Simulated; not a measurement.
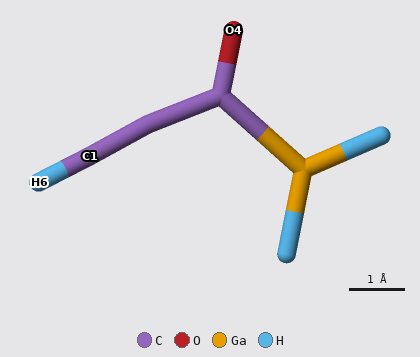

Figure 1. The structure as given in the input (stick view, seen at a tilt; atoms are numbered from 1 in the order of the input). Sticks mark near contacts.

Single-point calculation of C3H3GaO

System: C3H3GaO.
Method: RKS PBE-d3bjatm/def2-mTZVPP.

The geometry comes from this level: PBE0-D4/def2-TZVP.

The input
```yaml
crystal:
  periodic: [false, false, false]
  atoms:
    - {symbol: C, position_ang: [-0.605030, -0.824003, 2.034356]}
    - {symbol: C, position_ang: [0.016037, -0.158225, 1.245608]}
    - {symbol: C, position_ang: [0.657428, 0.564789, 0.170764]}
    - {symbol: O, position_ang: [1.562880, 1.347880, 0.363826]}
    - {symbol: Ga, position_ang: [-0.015978, 0.226047, -1.729674]}
    - {symbol: H, position_ang: [-1.138082, -1.401383, 2.753839]}
    - {symbol: H, position_ang: [0.711092, 1.030118, -2.857174]}
    - {symbol: H, position_ang: [-1.188356, -0.785233, -1.981544]}
basis:
  gaussian: {orbitals: def2-mTZVPP, final_grid: {core_spheres: 5, valence_spheres: 4, degree: 11}}
hamiltonian: {xc: {name: PBE}, dispersion: d3bjatm}
accuracy: high
```

Machine: 4 threads of Arm Neoverse V2, 23 GiB of memory available, shared host.

Run as:
```bash
dft run in.yaml --threads 4 --pin off --events-out ev --progress --plain --max-ram 10444MiB
```

The program's output
```
Functional definition: PBE
  name "PBE"
  cite "Perdew, Burke & Ernzerhof, Phys. Rev. Lett. 77, 3865 (1996) doi:10.1103/PhysRevLett.77.3865"
  parent pbe
  parameter kappa = 0.804
  parameter beta = 0.06672455060314922
  exchange = pbe_x(kappa = kappa, mu = beta*pi^2/3)
  correlation = pbe_c(beta = beta)
2601 factors; integrals over basis functions are off by at most 1.8e-8 eV
mean field evaluation 1: about -57559.3287 eV, gradient 7.1e1 eV
mean field evaluation 2: about -57491.4596 eV, gradient 1.6e2 eV
mean field evaluation 4: about -57568.4002 eV, gradient 1.6e1 eV
mean field evaluation 8: about -57569.1620 eV, gradient 5.3e-1 eV
mean field evaluation 16: about -57569.1540 eV, gradient 3.1e-4 eV
mean field -57569.15404690 eV, -2115.6273894494 hartree, gradient 2.5e-8 eV, S^2 0.000000; 0 other end points of the search recorded, 0 dependent functions left out
reference -57569.15405102 eV, -2115.6273896010 hartree; 30, 30 occupied and 102, 102 virtual orbitals, 2601 factors
Total energy: -57569.30689570 eV, -2115.6330065392 hartree
```

Results in brief

- outcome: converged
- total energy: −57569.3069 eV
- mean-field energy: −57569.1541 eV
- dispersion energy: −0.1528 eV
- SCF solution under orbital rotations: stable
- wall time: 1.5 s (CPU time 5.3 s)
- peak memory: 0.43 GiB
